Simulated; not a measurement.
# Si: biaxial against axial strain, part 2 of 3

The task, for Si: strain the cell in the xy plane and along z independently.

DFT r2SCAN, scalar-relativistic, plane waves, PAW.

## (12) p = -0.080, q = -0.040

Input file input.yaml:

```yaml
crystal:
  lattice:
    - [0.0, 2.4982324, 2.6068512]
    - [2.4982324, 0.0, 2.6068512]
    - [2.4982324, 2.4982324, 0.0]
  atoms:
    - { symbol: Si, position: [0.5, 0.5, 0.5] }
    - { symbol: Si, position: [0.75, 0.75, 0.75] }
basis:
  ecutwfc: 500
kpoints:
  mp_grid: { grid: [10, 10, 10] }
hamiltonian:
  xc: r2scan
scf:
  occupations: { method: gaussian, width: 0.05 }
output:
  forces: true
  stress: true
  eigenvalues: true
```

Launch:

```bash
$ dft run input.yaml --threads 1 --pin off --max-ram 2560MiB --backend cpu --events-out ev --progress --plain --runs-dir out
```

The program printed (excerpt; [...] marks lines left out):

```text
Warning: RAYON_NUM_THREADS=1 ignored (pool sized by the plan → 1); use --threads N
[...]
Pseudopotentials: kind: paw
Pseudopotential: Si, paw, valence charge 4, recommended cutoff 500 eV (meta_gga), Si.paw
Functional definition: r2SCAN
[...]
Crystal: 2 atoms, lattice volume = 32.540 Å³
Basis set: ecut = 500 eV, 853 PW (Γ), exchange–correlation on 108×108×108 points (64 copies of the dense FFT grid, shifted against one another)
[...]
--- Forces (eV/Å), atoms counted from 1 ---
  atom   1  Si    -0.00000000     0.00000000     0.00000000
  atom   2  Si     0.00000000     0.00000000    -0.00000000
[...]
--- Stress (GPa, compression-positive) ---
       33.617437       0.000000      -0.000000
        0.000000      33.617437      -0.000000
       -0.000000      -0.000000      29.168199
  P = ⅓ Tr σ = 32.1344 GPa (321.344 kbar)
--- Band table (eV; the first three rows and the last of 102) ---
  k-point 0: bands = ["-5.5866", "8.3337", "8.7036", "8.7036", "11.3382", "11.3382", "11.4778", "15.1993"]
[...]
```

Run time: 3.1 s. Hardware: 1 thread of AMD EPYC 7R43 (Zen 3), shared host; peak memory 0.45 GiB.

## (13) Point p = -0.080, q = 0.040

Changes to input.yaml since step 12:

```diff
@@ -2,4 +2,4 @@
   lattice:
-    - [0.0, 2.4982324, 2.6068512]
-    - [2.4982324, 0.0, 2.6068512]
+    - [0.0, 2.4982324, 2.8240888]
+    - [2.4982324, 0.0, 2.8240888]
     - [2.4982324, 2.4982324, 0.0]
```

Launch:

```bash
$ dft run input.yaml --threads 1 --pin off --max-ram 2560MiB --backend cpu --events-out ev --progress --plain --runs-dir out
```

The program printed (excerpt; [...] marks lines left out):

```text
[...]
SCF converged after 6 iterations
Free energy (F): -1277.756642 eV
[...]
E sigma→0 (E₀):  -1277.756558 eV
Entropy (-TS):   -0.000168 eV (-0.084 meV/atom)
Fermi energy:    7.899566 eV
[...]
--- Forces (eV/Å), atoms counted from 1 ---
  atom   1  Si    -0.00000000    -0.00000000     0.00000000
  atom   2  Si     0.00000000    -0.00000000    -0.00000000
[...]
--- Stress (GPa, compression-positive) ---
       21.463647       0.000000      -0.000000
        0.000000      21.463647      -0.000000
       -0.000000      -0.000000       6.072096
  P = ⅓ Tr σ = 16.3331 GPa (163.331 kbar)
--- Band table (eV; the first three rows and the last of 102) ---
  k-point 0: bands = ["-5.8959", "6.8578", "8.0037", "8.0037", "10.3319", "10.3319", "10.7505", "12.6941"]
[...]
```

Run time: 3.7 s. Hardware: 1 thread of AMD EPYC 7R43 (Zen 3), shared host; peak memory 0.47 GiB.

## (14) p = -0.040, q = -0.080

Changes to input.yaml since step 13:

```diff
@@ -2,5 +2,5 @@
   lattice:
-    - [0.0, 2.4982324, 2.8240888]
-    - [2.4982324, 0.0, 2.8240888]
-    - [2.4982324, 2.4982324, 0.0]
+    - [0.0, 2.6068512, 2.4982324]
+    - [2.6068512, 0.0, 2.4982324]
+    - [2.6068512, 2.6068512, 0.0]
   atoms:
```

Launch:

```bash
$ dft run input.yaml --threads 1 --pin off --max-ram 2560MiB --backend cpu --events-out ev --progress --plain --runs-dir out
```

The program printed (excerpt; [...] marks lines left out):

```text
[...]
SCF converged after 6 iterations
Free energy (F): -1277.710744 eV
[...]
E sigma→0 (E₀):  -1277.710713 eV
Entropy (-TS):   -0.000060 eV (-0.030 meV/atom)
Fermi energy:    8.192108 eV
[...]
--- Forces (eV/Å), atoms counted from 1 ---
  atom   1  Si     0.00000000    -0.00000000     0.00000000
  atom   2  Si    -0.00000000    -0.00000000     0.00000000
[...]
--- Stress (GPa, compression-positive) ---
       22.410770       0.000000       0.000000
        0.000000      22.410770       0.000000
        0.000000      -0.000000      26.132757
  P = ⅓ Tr σ = 23.6514 GPa (236.514 kbar)
--- Band table (eV; the first three rows and the last of 102) ---
  k-point 0: bands = ["-5.7632", "7.9366", "7.9366", "8.2627", "10.7422", "10.8956", "10.8956", "14.1240"]
[...]
```

Wall time 3 s (1 thread of AMD EPYC 7R43 (Zen 3), shared host); peak memory 0.44 GiB.

## (15) Point p = -0.040, q = 0.000

Changes to input.yaml since step 14:

```diff
@@ -2,4 +2,4 @@
   lattice:
-    - [0.0, 2.6068512, 2.4982324]
-    - [2.6068512, 0.0, 2.4982324]
+    - [0.0, 2.6068512, 2.71547]
+    - [2.6068512, 0.0, 2.71547]
     - [2.6068512, 2.6068512, 0.0]
@@ -20 +20,5 @@
   eigenvalues: true
+  write_density: true
+  write_potential: true
+  elf: true
+  volumetric_format: npy
```

Launch:

```bash
$ dft run input.yaml --threads 1 --pin off --max-ram 2560MiB --backend cpu --events-out ev --progress --plain --runs-dir out
```

The program printed (excerpt; [...] marks lines left out):

```text
[...]
SCF converged after 6 iterations
Free energy (F): -1278.015482 eV
[...]
E sigma→0 (E₀):  -1278.015482 eV
Fermi energy:    7.353057 eV
[...]
--- Forces (eV/Å), atoms counted from 1 ---
  atom   1  Si     0.00000000     0.00000000     0.00000000
  atom   2  Si    -0.00000000     0.00000000     0.00000000
[...]
--- Stress (GPa, compression-positive) ---
       11.852811       0.000000       0.000000
        0.000000      11.852811      -0.000000
        0.000000       0.000000       7.206949
  P = ⅓ Tr σ = 10.3042 GPa (103.042 kbar)
--- Band table (eV; the first three rows and the last of 102) ---
  k-point 0: bands = ["-6.0865", "6.8323", "7.1686", "7.1686", "9.7842", "9.7842", "9.9364", "12.0305"]
[...]
```

Wall time 5 s (1 thread of AMD EPYC 7R43 (Zen 3), shared host); peak memory 0.48 GiB.

The maps below are laid out on this run's own conventional cell (a, b, c = 3.687, 3.687, 5.431 Å).

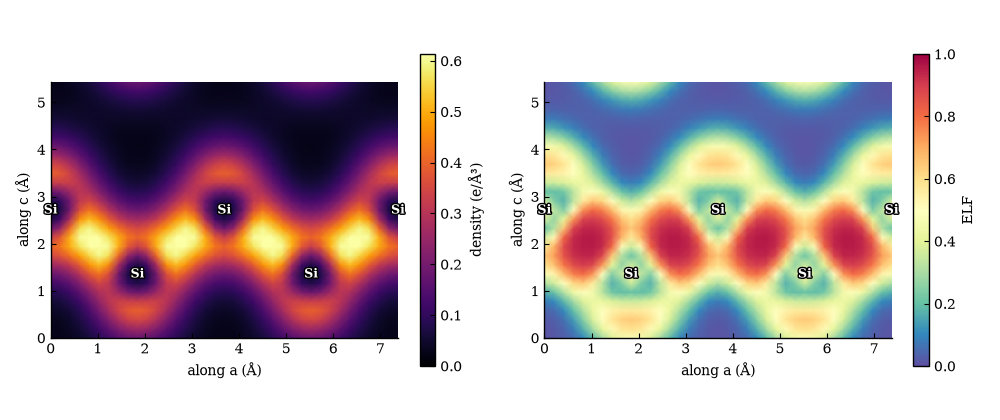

Density (left) and ELF (right) in a lattice plane of the grid's cell (edges 3.69 and 5.43 Å, at 0.000 of the third edge), which holds Si. Only atoms in the plane are labelled. Both are smooth fields of the valence electrons: close to the nuclei they are not physical.

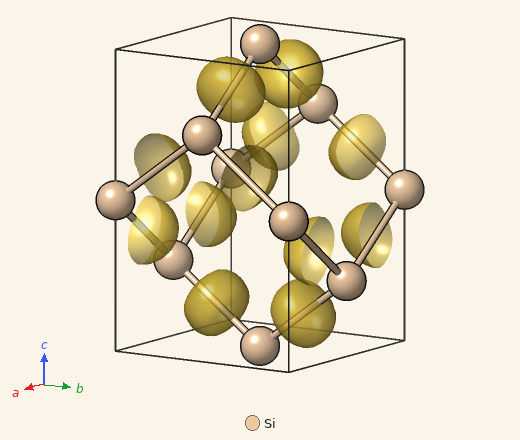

Surface of ELF = 0.85, drawn in one cell.

Outside the cores ELF peaks at 0.96 on the Si–Si line, 1.1 Å from Si.

## (16) Point p = -0.040, q = 0.080

Changes to input.yaml since step 15:

```diff
@@ -2,4 +2,4 @@
   lattice:
-    - [0.0, 2.6068512, 2.71547]
-    - [2.6068512, 0.0, 2.71547]
+    - [0.0, 2.6068512, 2.9327076]
+    - [2.6068512, 0.0, 2.9327076]
     - [2.6068512, 2.6068512, 0.0]
@@ -20,5 +20 @@
   eigenvalues: true
-  write_density: true
-  write_potential: true
-  elf: true
-  volumetric_format: npy
```

Launch:

```bash
$ dft run input.yaml --threads 1 --pin off --max-ram 2560MiB --backend cpu --events-out ev --progress --plain --runs-dir out
```

The program printed (excerpt; [...] marks lines left out):

```text
[...]
SCF converged after 6 iterations
Free energy (F): -1277.992821 eV
[...]
E sigma→0 (E₀):  -1277.992769 eV
Entropy (-TS):   -0.000102 eV (-0.051 meV/atom)
Fermi energy:    6.603875 eV
[...]
--- Forces (eV/Å), atoms counted from 1 ---
  atom   1  Si     0.00000000    -0.00000000     0.00000000
  atom   2  Si     0.00000000    -0.00000000     0.00000000
[...]
--- Stress (GPa, compression-positive) ---
        5.776328       0.000000       0.000000
        0.000000       5.776328       0.000000
        0.000000       0.000000      -9.144754
  P = ⅓ Tr σ = 0.8026 GPa (8.026 kbar)
--- Band table (eV; the first three rows and the last of 102) ---
  k-point 0: bands = ["-6.3431", "5.5526", "6.5789", "6.5789", "8.8848", "8.8848", "9.3338", "9.9566"]
[...]
```

Wall time 3.9 s (1 thread of AMD EPYC 7R43 (Zen 3), shared host); peak memory 0.48 GiB.

## (17) Point p = 0.000, q = -0.040

Changes to input.yaml since step 16:

```diff
@@ -2,5 +2,5 @@
   lattice:
-    - [0.0, 2.6068512, 2.9327076]
-    - [2.6068512, 0.0, 2.9327076]
-    - [2.6068512, 2.6068512, 0.0]
+    - [0.0, 2.71547, 2.6068512]
+    - [2.71547, 0.0, 2.6068512]
+    - [2.71547, 2.71547, 0.0]
   atoms:
@@ -20 +20,5 @@
   eigenvalues: true
+  write_density: true
+  write_potential: true
+  elf: true
+  volumetric_format: npy
```

Launch:

```bash
$ dft run input.yaml --threads 1 --pin off --max-ram 2560MiB --backend cpu --events-out ev --progress --plain --runs-dir out
```

The program printed (excerpt; [...] marks lines left out):

```text
Warning: RAYON_NUM_THREADS=1 ignored (pool sized by the plan → 1); use --threads N
[...]
Pseudopotentials: kind: paw
Pseudopotential: Si, paw, valence charge 4, recommended cutoff 500 eV (meta_gga), Si.paw
Functional definition: r2SCAN
[...]
Crystal: 2 atoms, lattice volume = 38.445 Å³
Basis set: ecut = 500 eV, 957 PW (Γ), exchange–correlation on 120×120×120 points (64 copies of the dense FFT grid, shifted against one another)
[...]
--- Forces (eV/Å), atoms counted from 1 ---
  atom   1  Si    -0.00000000     0.00000000     0.00000000
  atom   2  Si     0.00000000     0.00000000    -0.00000000
[...]
--- Stress (GPa, compression-positive) ---
        3.750203       0.000000      -0.000000
        0.000000       3.750203      -0.000000
       -0.000000      -0.000000       7.800301
  P = ⅓ Tr σ = 5.1002 GPa (51.002 kbar)
--- Band table (eV; the first three rows and the last of 102) ---
  k-point 0: bands = ["-6.2357", "6.4990", "6.4990", "6.7978", "9.2555", "9.4179", "9.4179", "11.0607"]
[...]
```

Wall time 4.4 s (1 thread of AMD EPYC 7R43 (Zen 3), shared host); peak memory 0.49 GiB.

Axes a, b and c in the maps are those of this run's conventional cell (a, b, c = 3.840, 3.840, 5.214 Å).

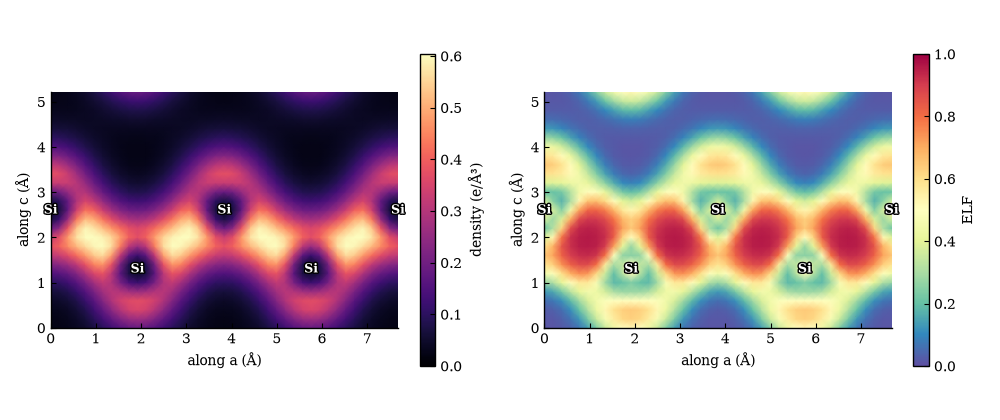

Density (left) and ELF (right) in a lattice plane of the grid's cell (edges 3.84 and 5.21 Å, at 0.000 of the third edge), which holds Si. Only atoms in the plane are labelled. Both are smooth fields of the valence electrons: close to the nuclei they are not physical.

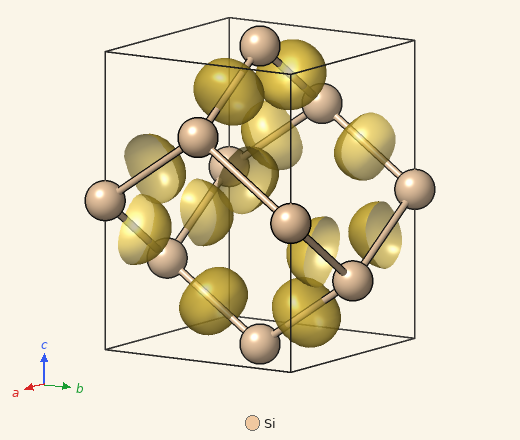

Surface of ELF = 0.85, drawn in one cell.

Outside the cores ELF peaks at 0.96 on the Si–Si line, 1.1 Å from Si.

## (18) Point p = 0.000, q = 0.040

Changes to input.yaml since step 17:

```diff
@@ -2,4 +2,4 @@
   lattice:
-    - [0.0, 2.71547, 2.6068512]
-    - [2.71547, 0.0, 2.6068512]
+    - [0.0, 2.71547, 2.8240888]
+    - [2.71547, 0.0, 2.8240888]
     - [2.71547, 2.71547, 0.0]
@@ -20,5 +20 @@
   eigenvalues: true
-  write_density: true
-  write_potential: true
-  elf: true
-  volumetric_format: npy
```

Launch:

```bash
$ dft run input.yaml --threads 1 --pin off --max-ram 2560MiB --backend cpu --events-out ev --progress --plain --runs-dir out
```

The program printed (excerpt; [...] marks lines left out):

```text
[...]
SCF converged after 6 iterations
Free energy (F): -1278.106070 eV
[...]
E sigma→0 (E₀):  -1278.106070 eV
Fermi energy:    6.153205 eV
[...]
--- Forces (eV/Å), atoms counted from 1 ---
  atom   1  Si    -0.00000000     0.00000000     0.00000000
  atom   2  Si    -0.00000000    -0.00000000    -0.00000000
[...]
--- Stress (GPa, compression-positive) ---
       -1.463840       0.000000      -0.000000
        0.000000      -1.463840      -0.000000
       -0.000000      -0.000000      -5.848696
  P = ⅓ Tr σ = -2.9255 GPa (-29.255 kbar)
--- Band table (eV; the first three rows and the last of 102) ---
  k-point 0: bands = ["-6.5117", "5.5458", "5.8502", "5.8502", "8.4268", "8.4268", "8.5857", "9.2229"]
[...]
```

It took 3.9 s on 1 thread of AMD EPYC 7R43 (Zen 3), shared host; peak memory 0.48 GiB.

## (19) At p = 0.040, q = -0.080

Changes to input.yaml since step 18:

```diff
@@ -2,5 +2,5 @@
   lattice:
-    - [0.0, 2.71547, 2.8240888]
-    - [2.71547, 0.0, 2.8240888]
-    - [2.71547, 2.71547, 0.0]
+    - [0.0, 2.8240888, 2.4982324]
+    - [2.8240888, 0.0, 2.4982324]
+    - [2.8240888, 2.8240888, 0.0]
   atoms:
```

Launch:

```bash
$ dft run input.yaml --threads 1 --pin off --max-ram 2560MiB --backend cpu --events-out ev --progress --plain --runs-dir out
```

The program printed (excerpt; [...] marks lines left out):

```text
Warning: RAYON_NUM_THREADS=1 ignored (pool sized by the plan → 1); use --threads N
[...]
Pseudopotentials: kind: paw
Pseudopotential: Si, paw, valence charge 4, recommended cutoff 500 eV (meta_gga), Si.paw
Functional definition: r2SCAN
[...]
Crystal: 2 atoms, lattice volume = 39.849 Å³
Basis set: ecut = 500 eV, 1025 PW (Γ), exchange–correlation on 120×120×120 points (64 copies of the dense FFT grid, shifted against one another)
[...]
--- Forces (eV/Å), atoms counted from 1 ---
  atom   1  Si     0.00000000    -0.00000000     0.00000000
  atom   2  Si    -0.00000000    -0.00000000     0.00000000
[...]
--- Stress (GPa, compression-positive) ---
       -2.752145       0.000000       0.000000
        0.000000      -2.752145       0.000000
        0.000000      -0.000000       7.562281
  P = ⅓ Tr σ = 0.6860 GPa (6.860 kbar)
--- Band table (eV; the first three rows and the last of 102) ---
  k-point 0: bands = ["-6.3423", "5.9687", "5.9687", "6.7761", "8.7066", "9.2169", "9.2169", "10.0941"]
[...]
```

It took 3.4 s on 1 thread of AMD EPYC 7R43 (Zen 3), shared host; peak memory 0.49 GiB.

## (20) Point p = 0.040, q = 0.000

Changes to input.yaml since step 19:

```diff
@@ -2,4 +2,4 @@
   lattice:
-    - [0.0, 2.8240888, 2.4982324]
-    - [2.8240888, 0.0, 2.4982324]
+    - [0.0, 2.8240888, 2.71547]
+    - [2.8240888, 0.0, 2.71547]
     - [2.8240888, 2.8240888, 0.0]
```

Launch:

```bash
$ dft run input.yaml --threads 1 --pin off --max-ram 2560MiB --backend cpu --events-out ev --progress --plain --runs-dir out
```

The program printed (excerpt; [...] marks lines left out):

```text
[...]
SCF converged after 6 iterations
Free energy (F): -1278.060442 eV
[...]
E sigma→0 (E₀):  -1278.060442 eV
Fermi energy:    5.768187 eV
[...]
--- Forces (eV/Å), atoms counted from 1 ---
  atom   1  Si     0.00000000     0.00000000     0.00000000
  atom   2  Si     0.00000000     0.00000000     0.00000000
[...]
--- Stress (GPa, compression-positive) ---
       -7.233150       0.000000       0.000000
        0.000000      -7.233150       0.000000
        0.000000       0.000000      -3.394135
  P = ⅓ Tr σ = -5.9535 GPa (-59.535 kbar)
--- Band table (eV; the first three rows and the last of 102) ---
  k-point 0: bands = ["-6.6394", "5.2639", "5.2639", "5.5363", "7.9556", "8.1216", "8.1216", "8.3697"]
[...]
```

Wall time 3.6 s (1 thread of AMD EPYC 7R43 (Zen 3), shared host); peak memory 0.49 GiB.

## (21) p = 0.040, q = 0.080

Changes to input.yaml since step 20:

```diff
@@ -2,4 +2,4 @@
   lattice:
-    - [0.0, 2.8240888, 2.71547]
-    - [2.8240888, 0.0, 2.71547]
+    - [0.0, 2.8240888, 2.9327076]
+    - [2.8240888, 0.0, 2.9327076]
     - [2.8240888, 2.8240888, 0.0]
```

Launch:

```bash
$ dft run input.yaml --threads 1 --pin off --max-ram 2560MiB --backend cpu --events-out ev --progress --plain --runs-dir out
```

The program printed (excerpt; [...] marks lines left out):

```text
[...]
SCF converged after 6 iterations
Free energy (F): -1277.879523 eV
[...]
E sigma→0 (E₀):  -1277.879523 eV
Fermi energy:    5.106778 eV
[...]
--- Forces (eV/Å), atoms counted from 1 ---
  atom   1  Si     0.00000000     0.00000000     0.00000000
  atom   2  Si     0.00000000     0.00000000     0.00000000
[...]
--- Stress (GPa, compression-positive) ---
       -9.121207       0.000000       0.000000
        0.000000      -9.121207       0.000000
        0.000000       0.000000     -13.040510
  P = ⅓ Tr σ = -10.4276 GPa (-104.276 kbar)
--- Band table (eV; the first three rows and the last of 102) ---
  k-point 0: bands = ["-6.8769", "4.4391", "4.7137", "4.7137", "6.7651", "7.2350", "7.2350", "7.3962"]
[...]
```

Run time: 4.3 s. Hardware: 1 thread of AMD EPYC 7R43 (Zen 3), shared host; peak memory 0.49 GiB.

(Continued in part 3 of 3.)
